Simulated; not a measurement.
# Bands of WSe₂ along high-symmetry lines, by element

A single layer of WSe₂ with a hexagonal cell, 3.4 Å from its lowest to its highest nuclei, with a = 3.290 Å in the plane. A PBE calculation with spin–orbit coupling by the program (a plane-wave cutoff of 300 eV and 12 × 12 × 1 k-points). The size of the dots shows how much of each state lies on each element, as shares of the weight projected on atoms.

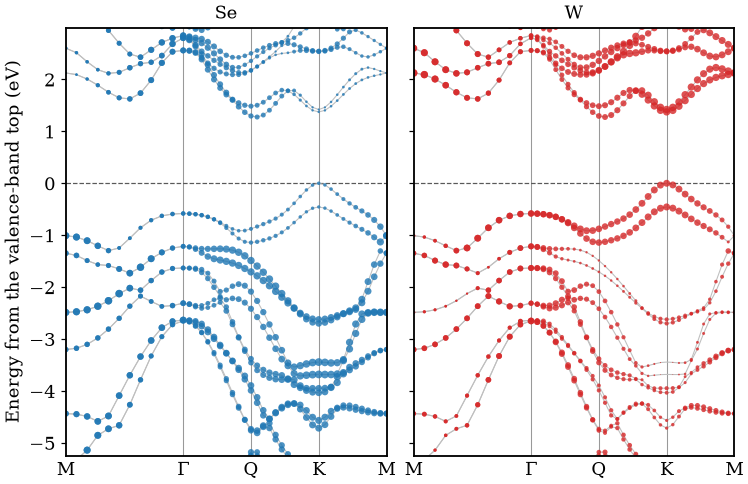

At the valence-band top, at K, 79 % of the weight lies on W and 21 % on Se. At the conduction-band bottom, between Q and K (about 9 % of the way from Q), 58 % of the weight lies on W and 42 % on Se. On the lines shown, the highest filled state is at K, the lowest empty one between Q and K (about 9 % of the way from Q). That makes an indirect gap of 1.28 eV. Vertical transitions start at 1.38 eV, at K. PBE as a rule gives too small a gap, so the measured one is probably larger.

The run (SCF and bands, PBE, spin-orbit, WSe2, 3 atoms, k-mesh 12×12×1, cutoff 300 eV) took 16 s on 4 threads of Intel Xeon at 2.60GHz (Ice Lake), shared host.
